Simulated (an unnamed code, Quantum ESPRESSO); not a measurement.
## BaO (Fm-3m): from Born charge to LO-TO splitting

How high does the longitudinal optical mode of BaO (Fm-3m) lie, given the transverse one, the Born charge and ε∞?

Program: Quantum ESPRESSO 8.0 development, patched. Level of theory: DFT LDA, scalar-relativistic, plane waves, PseudoDojo norm-conserving pseudopotentials. Results are calculated unless marked as measured.

The database entry behind the starting cell differs from later determinations by our own check (about 0.7 % short), so it need not match the best structure at ambient conditions.

## (1) The relaxed structure

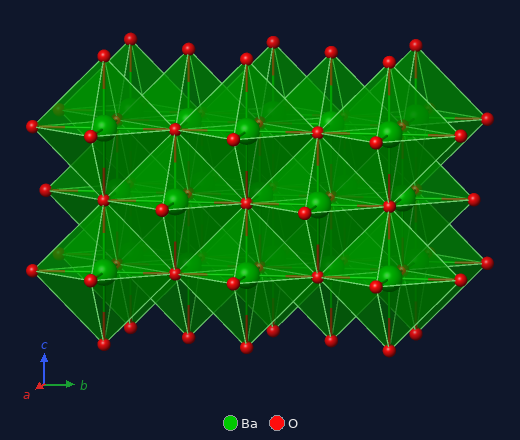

The starting structure, seen slightly off an axis (barium green, oxygen red). 1×2×1 cells are drawn. This picture shows the conventional cell, with its axes. Some periodic images of atoms are drawn too.

Structure file:

```xyz
2
Lattice="-2.7261 0.0000 2.7261 0.0000 2.7261 2.7261 -2.7261 2.7261 0.0000" Properties=species:S:1:pos:R:3 pbc="T T T"
Ba    0.0000    0.0000    0.0000
O    -2.7261    2.7261    2.7261
```

This is the cell after its relaxation at this level of theory, not the database cell from which that began.

## (2) What the response run gave

A linear-response run on the relaxed cell, with the response to an electric field; only its zone-centre results are used. Cutoff 84 Ry, k mesh 8×8×8.

Log:

```text
[banners, grids, parts of the stress and lines that vanish by symmetry left out]
Program PHONON v.8.0dev
     Dynamical matrices for q-points given in input
     (   1q-points):
[...]
Exchange-correlation= PW
                           (   1   4   0   0   0   0   0)
[...]
kinetic-energy cut-off    =      84.0000  Ry
     charge density cut-off    =     336.0000  Ry
     convergence threshold     =      1.0E-18
[...]
Exchange-correlation= PW
                           (   1   4   0   0   0   0   0)
[...]
q = (   0.0000000   0.0000000   0.0000000 )
     49 Sym.Ops. (with q -> -q+G )
     G cutoff =  903.4524  (  28475 G-vectors)     FFT grid: ( 45, 45, 45)
     number of k points=    29
[...]
Mode symmetry, O_h (m-3m)  point group:
[...]
Dielectric constant
[...]
End of electric fields calculation
          Dielectric constant in cartesian axis
          (       4.332430531       0.000000000       0.000000000 )
          (      -0.000000000       4.332430531      -0.000000000 )
          (       0.000000000      -0.000000000       4.332430531 )
          Effective charges (d Force / dE) in cartesian axis without acoustic sum rule applied (asr)
           atom    1  Ba    Mean Z*:        2.79718
      Ex  (        2.79718       -0.00000       -0.00000 )
      Ey  (       -0.00000        2.79718        0.00000 )
      Ez  (       -0.00000        0.00000        2.79718 )
           atom    2  O     Mean Z*:       -2.79758
      Ex  (       -2.79758        0.00000       -0.00000 )
      Ey  (       -0.00000       -2.79758       -0.00000 )
      Ez  (        0.00000       -0.00000       -2.79758 )
          Effective charges Sum: Mean:       -0.00039
[...]
Effective charges (d Force / dE) in cartesian axis with asr applied:
           atom    1  Ba    Mean Z*:        2.79738
[...]
atom    2  O     Mean Z*:       -2.79738
[...]
Dielectric constant from finite-differences
          (       4.332343362      -0.000000000       0.000000000 )
          (      -0.000000000       4.332343362       0.000000000 )
          (       0.000000000       0.000000000       4.332343362 )
[...]
(       0.000000000      -0.000000000       0.000000000 )
          (       0.000000000      -0.000000000       0.000000000 )
          (       0.000000000       0.000000000      -0.000000000 )
          (      -0.000000000      -0.000000000       0.000000000 )
          (      -0.000000000      -0.000000000      -0.000000000 )
          (      -0.000000000      -0.000000000       0.000000000 )
          (       0.000000000       0.000000000      -0.000000000 )
          (       0.000000000      -0.000000000       0.000000000 )
[...]
(       0.000000000       0.000000000       0.000000000 )
          (      -0.000000000      -0.000000000      -0.000000000 )
          (      -0.000000000      -0.000000000      -0.000000000 )
          (      -0.000000000      -0.000000000      -0.000000000 )
          (       0.000000000      -0.000000000       0.000000000 )
[...]
Representation #   1 modes #   1   2   3
[...]
End of self-consistent calculation
     Convergence has been achieved
     Representation #   2 modes #   4   5   6
[...]
End of self-consistent calculation
     Convergence has been achieved
[...]
Dielectric constant in cartesian axis
          (       4.332430531       0.000000000       0.000000000 )
          (      -0.000000000       4.332430531      -0.000000000 )
          (       0.000000000      -0.000000000       4.332430531 )
          Effective charges (d Force / dE) in cartesian axis without acoustic sum rule applied (asr)
           atom    1  Ba    Mean Z*:        2.79718
      Ex  (        2.79718       -0.00000       -0.00000 )
      Ey  (       -0.00000        2.79718        0.00000 )
      Ez  (       -0.00000        0.00000        2.79718 )
           atom    2  O     Mean Z*:       -2.79758
      Ex  (       -2.79758        0.00000       -0.00000 )
      Ey  (       -0.00000       -2.79758       -0.00000 )
      Ez  (        0.00000       -0.00000       -2.79758 )
          Effective charges Sum: Mean:       -0.00039
[...]
Effective charges (d Force / dE) in cartesian axis with asr applied:
           atom    1  Ba    Mean Z*:        2.79738
[...]
atom    2  O     Mean Z*:       -2.79738
[...]
q = (    0.000000000   0.000000000   0.000000000 )
[...]
freq (    1) =      -0.032338 [THz] =      -1.078680 [cm-1]
     freq (    2) =      -0.032338 [THz] =      -1.078680 [cm-1]
     freq (    3) =      -0.032338 [THz] =      -1.078680 [cm-1]
     freq (    4) =       2.928888 [THz] =      97.697190 [cm-1]
     freq (    5) =       2.928888 [THz] =      97.697190 [cm-1]
     freq (    6) =       2.928888 [THz] =      97.697190 [cm-1]
[...]
Mode symmetry, O_h (m-3m)  point group:
     freq (   1-   3) =         -1.1  [cm-1]   --> T_1u G_15  G_4- I
     freq (   4-   6) =         97.7  [cm-1]   --> T_1u G_15  G_4- I

   JOB DONE.
```

```tsv
quantity	value
cell volume Ω (Å³)	40.517
mass of Ba (u)	137.327
mass of O (u)	15.999
Born charge of Ba, raw (e)	2.797
Born charge of O, raw (e)	-2.798
ε∞	4.332
ω(TO) after the sum rule (cm⁻¹)	97.8
```

## (3) The calculation

The charges must sum to zero over the cell; taking off their mean, 0.000 e, leaves Z* = 2.797 e on Ba. In the polar mode Ba moves against O, so the reduced mass is μ = 137.33 × 16.00 / 153.33 = 14.330 u.

A longitudinal wave builds up a field that adds to the restoring force: ω(LO)² = ω(TO)² + 4π Z*² / (μ Ω ε∞), in Hartree atomic units. With μ = 26121 electron masses and Ω = 273.42 bohr³ the second term is 3.1781e-06 Ha², or 153087 cm⁻² (1 Ha = 219474.6 cm⁻¹).

So ω(LO) = √(9557 + 153087) = 403.3 cm⁻¹, and by the Lyddane-Sachs-Teller relation ε₀ = ε∞ (ω(LO)/ω(TO))² = 73.73.

## (4) Check against the program

The analysis program adds the same non-analytic term to the full matrix, here for q along (1 0 0).

Log:

```text
[banner, memory and clock lines left out]
Program DYNMAT v.8.0dev

     Reading Dynamical Matrix from file g.dyn
     ...Force constants read
     ...epsilon and Z* read
     ...Raman cross sections read

     Polarizability (A^3 units)
     multiply by 0.473752 for Clausius-Mossotti correction (not under assume_isolated = 'mt')
        10.744427   -0.000000    0.000000
         0.000000   10.744427   -0.000000
         0.000000   -0.000000   10.744427

     IR activities are in (D/A)^2/amu units

# mode   [cm-1]    [THz]      IR
    1     -0.00   -0.0000    0.0000
    2     -0.00   -0.0000    0.0000
    3      0.00    0.0000    0.0000
    4     97.76    2.9307   12.5991
    5     97.76    2.9307   12.5991
    6    403.29   12.0902   12.5991
```

ε₀ comes from the program's run without a direction of q.

```tsv
quantity	by hand	program
ω(LO) (cm⁻¹)	403.3	403.3
ε₀	73.73	73.73
```

## (5) Summary of results

- TO mode: 97.76 cm⁻¹
- LO mode: 403.3 cm⁻¹
- static dielectric constant: 73.73

What this shows: The LO mode of BaO (Fm-3m) lies at 403 cm⁻¹, 306 cm⁻¹ above the TO mode; the formula meets the program within 0.1 cm⁻¹, as it must for a cubic crystal with one polar mode. ω(LO)² − ω(TO)² goes with Z*²/ε∞: an error of 5 % in ε∞ would move the LO mode by 9.1 cm⁻¹, and semilocal functionals tend to overestimate ε∞. These are harmonic values at zero temperature, at the volume of this functional, for the structure held cubic; stability elsewhere in the zone is no part of this calculation.

Wall times in the study that this comes from, which may hold more runs than are used here (LDA, BaO, 2 atoms, k-mesh 8×8×8, cutoff 84 Ry), on shared hosts:

| program | run | hardware | runs | wall time |
| --- | --- | --- | --- | --- |
| Quantum ESPRESSO's pw.x | SCF | 2 MPI ranks of Intel Xeon Platinum 8375C at 2.90GHz (Ice Lake) | 1 | 16 s |
| Quantum ESPRESSO's ph.x | phonons by linear response | 2 MPI ranks of Intel Xeon Platinum 8375C at 2.90GHz (Ice Lake) | 1 | 11 min |
| Quantum ESPRESSO's dynmat.x | zone-centre modes, IR and Raman | 1 thread of Intel Xeon Platinum 8375C at 2.90GHz (Ice Lake) | 2 | 0.6 to 0.63 s each |

Each time is that of one step. Some steps read the files of earlier runs, which need not all be listed here.

[Host names and launcher messages were left out of these logs when they were recorded.]

[Logs are printed without paths, hosts, clocks, repeated set-up lines and the standing remarks that a program may print on its own settings, such as how far it seeks lower states.]

[Hosts, paths, dates, database ids (printed as entryN), source tags and the programs' standing remarks are cut or masked in the printed files.]
